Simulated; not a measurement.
**Geometry relaxation, with input and output: NiGe₂ (part 1 of 2)**

The run: geometry relaxation of NiGe₂ (I4/mcm, 6 atoms in the cell). Method and program: DFT PBEsol, scalar-relativistic, plane waves, PAW, no spin polarisation.

The structure was made by swapping elements on the sites of another compound; it need not be a known phase. It belongs to a series of runs on one base structure; here: Hf -> Ge on all its sites, cell and atoms relaxed. Figures and captions count atoms from 1; the log counts them from 0 in places.

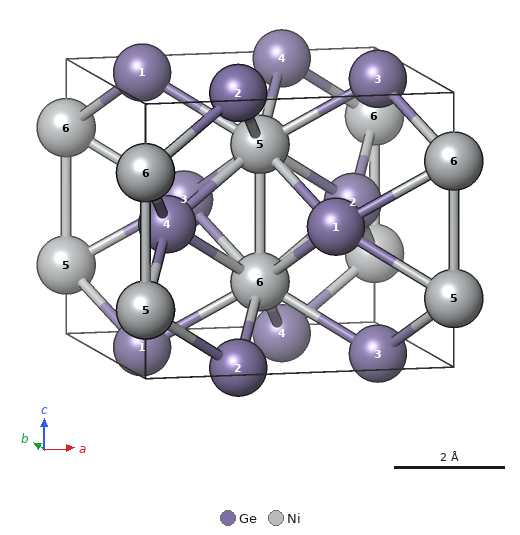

*The starting structure (ball-and-stick view of the cell 2 times as large as that of the calculation, set on its symmetry axes, seen slightly off an axis; atoms are numbered from 1 in the order of the input). An atom can appear more than once, as a periodic image.*

The input
```yaml
crystal:
  lattice:
    - [-2.8983408156, 2.8983408156, 2.5281174997]
    - [2.8983408156, -2.8983408156, 2.5281174997]
    - [2.8983408156, 2.8983408156, -2.5281174997]
  atoms:
    - { symbol: Ge, position: [0.6583742541, 0.1583742541, 0.8167485083] }
    - { symbol: Ge, position: [0.1583742541, 0.3416257459, 0.5] }
    - { symbol: Ge, position: [0.3416257459, 0.8416257459, 0.1832514917] }
    - { symbol: Ge, position: [0.8416257459, 0.6583742541, 0.5] }
    - { symbol: Ni, position: [0.25, 0.25, 0.0] }
    - { symbol: Ni, position: [0.75, 0.75, 0.0] }
basis:
  ecutwfc: 420
kpoints:
  mp_grid: { grid: [10, 10, 10] }
hamiltonian:
  xc: pbesol
scf:
  occupations: { method: gaussian, width: 0.1 }
output:
  forces: true
  stress: true
  eigenvalues: true
relax:
  adjacent_minimum: "off"
  f_tol: 0.01
  max_steps: 60
  cell: { stress_tol: 0.1 }
```

Machine: 1 thread of Arm Neoverse V2, 24 GiB of memory available, shared host.

Command:
```bash
dft run input.yaml --threads 1 --pin off --max-ram 2560MiB --backend cpu --events-out ev --progress --plain --runs-dir out
```

Output
```
Engine: dft, aarch64-unknown-linux-gnu
Pseudopotentials: kind: paw
Pseudopotential: Ge, paw, valence charge 14, recommended cutoff 420 eV (normal), Ge.paw
Pseudopotential: Ni, paw, valence charge 18, recommended cutoff 420 eV (normal), Ni.paw
Functional definition: PBEsol
  exchange = pbesol_x
  correlation = pbesol_c
Crystal: 6 atoms, lattice volume = 84.949 Å³
Basis set: ecut = 420 eV, 1633 PW (Γ), exchange–correlation on 72×72×72 points (8 copies of the dense FFT grid, shifted against one another)
Bands: 56, of which v1, the nominal top of the filled ones, is band 46 counted from 1 (45 counted from 0)
Symmetry: 16 space group operations
Space group: I4/mcm (ITA 140), of the structure as read, at distance tolerance 4.4e-5 Å
k-points: 102 of 1000
Non-local potential: Ge, projectors of the file, l = 0: 2, l = 1: 2, l = 2: 3, l = 3: 1
Non-local potential: Ni, projectors of the file, l = 0: 3, l = 1: 2, l = 2: 3, l = 3: 1
PAW form: soft (Blöchl's): semilocal exchange-correlation on the pseudo side does not see the compensation charge
PAW frozen core: Ge, regenerated for the run's functional, and the local potential with it (the file was generated under x = pbe(κ = 0.804, μ = 0.2195149727645171), c = pbe(β = 0.06672455060314922))
PAW frozen core: Ni, regenerated for the run's functional, and the local potential with it (the file was generated under x = pbe(κ = 0.804, μ = 0.2195149727645171), c = pbe(β = 0.06672455060314922))
PAW one-centre angular grid: Ge, 590 points (default); XC on 64 Gauss nodes
PAW one-centre angular grid: Ni, 590 points (default); XC on 64 Gauss nodes
Initial density: superposition of atomic densities (neutral atoms: chi_scale 0, normalization atom), corrected by the library's trained network
Initial wavefunctions: pseudopotential atomic-orbital guess
Functional: x = pbesol(κ = 0.804, μ = 0.12345679012345678), c = pbesol(β = 0.046)
SCF iter   1: F=—  HF=-28625.028551 eV  |F-HF|=—  |Δ(HF+E_count)|=         —  Δρ=1.17e-2  dr2=6.81e-2  ethr=1.77e-3  ⟨swp⟩=5.6  Hψ=18869  notcnv=0  defer=86
preconditioner: auto → Kerker (q_TF=auto, 2.765 Å⁻¹)  [metal: Δε(μ)=0.015 eV  Ē_g=19.020 eV  σ=0.100 eV  W_gap=0.09  n_scr=34 (ndim 8)  ℏωp=35.1 eV  f_vac=0.000  D(μ)=2.93/eV (n_scr^D=18)]
SCF iter   2: F=—  HF=-28625.019823 eV  |F-HF|=—  |Δ(HF+E_count)|=   8.73e-3  Δρ=3.38e-3  dr2=5.84e-3  ethr=7.41e-5  ⟨swp⟩=2.2  Hψ=8715  notcnv=0  defer=104
SCF iter   3: F=—  HF=-28625.019454 eV  |F-HF|=—  |Δ(HF+E_count)|=   3.69e-4  Δρ=9.41e-4  dr2=5.39e-4  ethr=6.35e-6  ⟨swp⟩=1.2  Hψ=5521  notcnv=0  defer=104
SCF iter   4: F=—  HF=-28625.019376 eV  |F-HF|=—  |Δ(HF+E_count)|=   7.76e-5  Δρ=2.68e-4  dr2=6.51e-5  ethr=5.86e-7  ⟨swp⟩=2.4  Hψ=9724  notcnv=0  defer=104
SCF iter   5: F=—  HF=-28625.019372 eV  |F-HF|=—  |Δ(HF+E_count)|=   3.87e-6  Δρ=1.15e-4  dr2=8.14e-6  ethr=7.08e-8  ⟨swp⟩=2.0  Hψ=8050  notcnv=0  defer=104
SCF iter   6: F=—  HF=-28625.019372 eV  |F-HF|=—  |Δ(HF+E_count)|=   7.05e-7  Δρ=2.40e-5  dr2=4.30e-7  ethr=8.85e-9  ⟨swp⟩=2.1  Hψ=9427  notcnv=0  defer=104
SCF iter   7: F=-28625.019371 eV  HF=-28625.019372 eV  |F-HF|=1.38e-8  |Δ(HF+E_count)|=   8.16e-8  Δρ=7.78e-6  dr2=5.08e-8  ethr=1.09e-10  ⟨swp⟩=8.2  Hψ=23703  notcnv=0
SCF 1 converged in 7 iterations: F = -28625.019371 eV  dr2 = 5.08e-8
  greatest PAW one-centre occupation: 1.001 electrons in one spin orbital (limit 2), on the Ni atom at site 5 (counted from 0), in its partial waves of l = 1
relax step   1: F+E_penalty+E_count = -28625.01937149 eV  Δ(F+E_penalty+E_count) = +0.000e0 eV  max|allowed force component| = 4.517e-2 eV/Å  Δτ_max = 0.0000 Å  P = -0.039 GPa  Ω = 84.949 Å³  (7 SCF iters, dr2 threshold 1.00e-7 eV, accepted)
Crystal: 6 atoms, lattice volume = 84.996 Å³
Basis set: ecut = 420 eV, 1665 PW (Γ), exchange–correlation on 72×72×72 points (8 copies of the dense FFT grid, shifted against one another)
Initial density: handed on by an earlier stage of this run
Initial wavefunctions: those handed on with the density
iter 1 solved again at ethr=1.64e-7 eV; its pass at ethr=3.10e-3 eV (dr2=1.51e-4 eV) is discarded
SCF iter   1: F=—  HF=-28625.020505 eV  |F-HF|=—  |Δ(HF+E_count)|=         —  Δρ=5.84e-4  dr2=1.51e-4  ethr=1.64e-7  ⟨swp⟩=2.0  Hψ=23349  notcnv=0
preconditioner: auto → Kerker (q_TF=auto, 2.765 Å⁻¹)  [metal: Δε(μ)=0.011 eV  Ē_g=19.060 eV  σ=0.100 eV  W_gap=0.06  n_scr=34 (ndim 8)  ℏωp=35.1 eV  f_vac=0.000  D(μ)=2.89/eV (n_scr^D=18)]
SCF iter   2: F=—  HF=-28625.020493 eV  |F-HF|=—  |Δ(HF+E_count)|=   1.23e-5  Δρ=2.73e-4  dr2=3.50e-5  ethr=1.64e-7  ⟨swp⟩=1.0  Hψ=5712  notcnv=0
SCF iter   3: F=—  HF=-28625.020489 eV  |F-HF|=—  |Δ(HF+E_count)|=   4.28e-6  Δρ=9.65e-5  dr2=7.45e-6  ethr=3.80e-8  ⟨swp⟩=1.0  Hψ=5712  notcnv=0
SCF iter   4: F=—  HF=-28625.020488 eV  |F-HF|=—  |Δ(HF+E_count)|=   8.62e-7  Δρ=2.23e-5  dr2=4.19e-7  ethr=8.10e-9  ⟨swp⟩=2.0  Hψ=6361  notcnv=0
iter 5 did not close the SCF: its close was put off for the readings that it lacked (scf_convergence_deferred on its scf_iter line)
SCF iter   5: F=-28625.020488 eV  HF=-28625.020488 eV  |F-HF|=6.92e-9  |Δ(HF+E_count)|=   1.23e-7  Δρ=3.62e-6  dr2=1.53e-8  ethr=4.55e-10  ⟨swp⟩=2.0  Hψ=7447  notcnv=0
SCF iter   6: F=-28625.020488 eV  HF=-28625.020488 eV  |F-HF|=3.01e-9  |Δ(HF+E_count)|=   1.51e-9  Δρ=1.56e-6  dr2=3.12e-9  ethr=1.67e-11  ⟨swp⟩=1.4  Hψ=16718  notcnv=0
SCF 2 converged in 6 iterations: F = -28625.020488 eV  dr2 = 3.12e-9
relax step   2: F+E_penalty+E_count = -28625.02048782 eV  Δ(F+E_penalty+E_count) = -1.116e-3 eV  max|allowed force component| = 8.850e-3 eV/Å  Δτ_max = 0.0056 Å  P = -0.076 GPa  Ω = 84.996 Å³  energy of the carried Pulay correction = -1.298e-5 eV  (6 SCF iters, dr2 threshold 1.65e-7 eV, accepted)
Crystal: 6 atoms, lattice volume = 84.943 Å³
Basis set: ecut = 420 eV, 1649 PW (Γ), exchange–correlation on 72×72×72 points (8 copies of the dense FFT grid, shifted against one another)
iter 1 solved again at ethr=3.34e-8 eV; its pass at ethr=3.10e-3 eV (dr2=3.07e-5 eV) is discarded
SCF iter   1: F=—  HF=-28625.020579 eV  |F-HF|=—  |Δ(HF+E_count)|=         —  Δρ=2.16e-4  dr2=3.36e-5  ethr=3.34e-8  ⟨swp⟩=2.0  Hψ=22510  notcnv=0
preconditioner: auto → Kerker (q_TF=auto, 2.765 Å⁻¹)  [metal: Δε(μ)=0.003 eV  Ē_g=19.064 eV  σ=0.100 eV  W_gap=0.02  n_scr=34 (ndim 8)  ℏωp=35.1 eV  f_vac=0.000  D(μ)=2.86/eV (n_scr^D=16)]
SCF iter   2: F=—  HF=-28625.020576 eV  |F-HF|=—  |Δ(HF+E_count)|=   2.70e-6  Δρ=9.82e-5  dr2=9.05e-6  ethr=3.34e-8  ⟨swp⟩=1.0  Hψ=5712  notcnv=0
SCF iter   3: F=—  HF=-28625.020575 eV  |F-HF|=—  |Δ(HF+E_count)|=   1.34e-6  Δρ=4.00e-5  dr2=1.85e-6  ethr=9.84e-9  ⟨swp⟩=1.0  Hψ=5712  notcnv=0
SCF iter   4: F=—  HF=-28625.020574 eV  |F-HF|=—  |Δ(HF+E_count)|=   2.33e-7  Δρ=1.08e-5  dr2=9.00e-8  ethr=2.01e-9  ⟨swp⟩=1.3  Hψ=5854  notcnv=0
iter 5 did not close the SCF: its close was put off for the readings that it lacked (scf_convergence_deferred on its scf_iter line)
SCF iter   5: F=-28625.020574 eV  HF=-28625.020574 eV  |F-HF|=1.79e-8  |Δ(HF+E_count)|=   2.66e-8  Δρ=3.06e-6  dr2=5.59e-9  ethr=9.78e-11  ⟨swp⟩=2.0  Hψ=9602  notcnv=0
SCF iter   6: F=-28625.020574 eV  HF=-28625.020574 eV  |F-HF|=7.42e-10  |Δ(HF+E_count)|=   7.72e-9  Δρ=1.49e-6  dr2=1.50e-9  ethr=6.07e-12  ⟨swp⟩=2.0  Hψ=16796  notcnv=0
SCF 3 converged in 6 iterations: F = -28625.020574 eV  dr2 = 1.50e-9
relax step   3: F+E_penalty+E_count = -28625.02057434 eV  Δ(F+E_penalty+E_count) = -8.651e-5 eV  max|allowed force component| = 2.391e-4 eV/Å  Δτ_max = 0.0014 Å  P = +0.015 GPa  Ω = 84.943 Å³  energy of the carried Pulay correction = +1.588e-6 eV  (6 SCF iters, dr2 threshold 3.68e-8 eV, accepted)
Initial wavefunctions: pseudopotential atomic-orbital guess (no wavefunctions were taken with the density)
iter 1 solved again at ethr=4.19e-8 eV; its pass at ethr=3.10e-3 eV (dr2=3.85e-5 eV) is discarded
SCF iter   1: F=—  HF=-28625.020583 eV  |F-HF|=—  |Δ(HF+E_count)|=         —  Δρ=6.37e-5  dr2=7.25e-8  ethr=4.19e-8  ⟨swp⟩=3.0  Hψ=34507  notcnv=0
preconditioner: auto → Kerker (q_TF=auto, 2.765 Å⁻¹)  [metal: Δε(μ)=0.002 eV  Ē_g=19.064 eV  σ=0.100 eV  W_gap=0.01  n_scr=34 (ndim 8)  ℏωp=35.1 eV  f_vac=0.000  D(μ)=2.86/eV (n_scr^D=16)]
SCF iter   2: F=—  HF=-28625.020582 eV  |F-HF|=—  |Δ(HF+E_count)|=   1.39e-6  Δρ=3.24e-5  dr2=1.89e-8  ethr=7.88e-11  ⟨swp⟩=2.1  Hψ=10075  notcnv=0
SCF iter   3: F=—  HF=-28625.020582 eV  |F-HF|=—  |Δ(HF+E_count)|=   2.43e-7  Δρ=1.14e-6  dr2=7.05e-10  ethr=2.06e-11  ⟨swp⟩=1.0  Hψ=5712  notcnv=0
iter 4 did not close the SCF: its close was put off for the readings that it lacked (scf_convergence_deferred on its scf_iter line)
SCF iter   4: F=-28625.020582 eV  HF=-28625.020582 eV  |F-HF|=6.91e-11  |Δ(HF+E_count)|=  5.46e-11  Δρ=2.73e-7  dr2=7.79e-11  ethr=1.00e-12  ⟨swp⟩=2.0  Hψ=6656  notcnv=0
iter 5 did not close the SCF: its close was put off for the readings that it lacked (scf_convergence_deferred on its scf_iter line)
SCF iter   5: F=-28625.020582 eV  HF=-28625.020582 eV  |F-HF|=7.28e-12  |Δ(HF+E_count)|=  1.82e-11  Δρ=1.11e-7  dr2=7.21e-12  ethr=1.00e-12  ⟨swp⟩=1.0  Hψ=5712  notcnv=0
iter 6 did not close the SCF: its close was put off for the readings that it lacked (scf_convergence_deferred on its scf_iter line)
SCF iter   6: F=-28625.020582 eV  HF=-28625.020582 eV  |F-HF|=0.00e0  |Δ(HF+E_count)|=    0.00e0  Δρ=3.91e-8  dr2=1.18e-12  ethr=1.00e-12  ⟨swp⟩=1.0  Hψ=5712  notcnv=0
iter 7 did not close the SCF: its close was put off for the readings that it lacked (scf_convergence_deferred on its scf_iter line)
SCF iter   7: F=-28625.020582 eV  HF=-28625.020582 eV  |F-HF|=0.00e0  |Δ(HF+E_count)|=    0.00e0  Δρ=1.18e-8  dr2=6.88e-14  ethr=1.00e-12  ⟨swp⟩=1.0  Hψ=5712  notcnv=0
SCF iter   8: F=-28625.020582 eV  HF=-28625.020582 eV  |F-HF|=0.00e0  |Δ(HF+E_count)|=    0.00e0  Δρ=4.59e-9  dr2=1.95e-14  ethr=1.00e-12  ⟨swp⟩=1.9  Hψ=12037  notcnv=0
SCF 4 converged in 8 iterations: F = -28625.020582 eV  dr2 = 1.95e-14
relax step   4: F+E_penalty+E_count = -28625.02058181 eV  Δ(F+E_penalty+E_count) = -7.471e-6 eV  max|allowed force component| = 2.542e-4 eV/Å  Δτ_max = 0.0000 Å  P = +0.015 GPa  Ω = 84.943 Å³  stress off target by 1.88e-2 GPa  SCF on the basis re-selected at this cell (its energy is not comparable with the rows above)  (8 SCF iters)
```

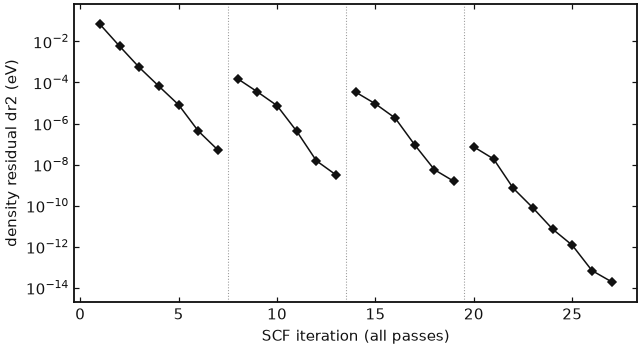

*Convergence of the self-consistent field: density residual dr2 against the SCF iteration. The dotted lines part the SCF passes of the relaxation: geometry steps, rejected trials and re-solves on a re-selected basis.*

The passes take 7, 6, 6 and 8 iterations.

Cost: the PBEsol cell relaxation behind this (6 atoms in its input) took 99 s of wall time on one thread of Arm Neoverse V2. The machine was shared, and the program was a development build.
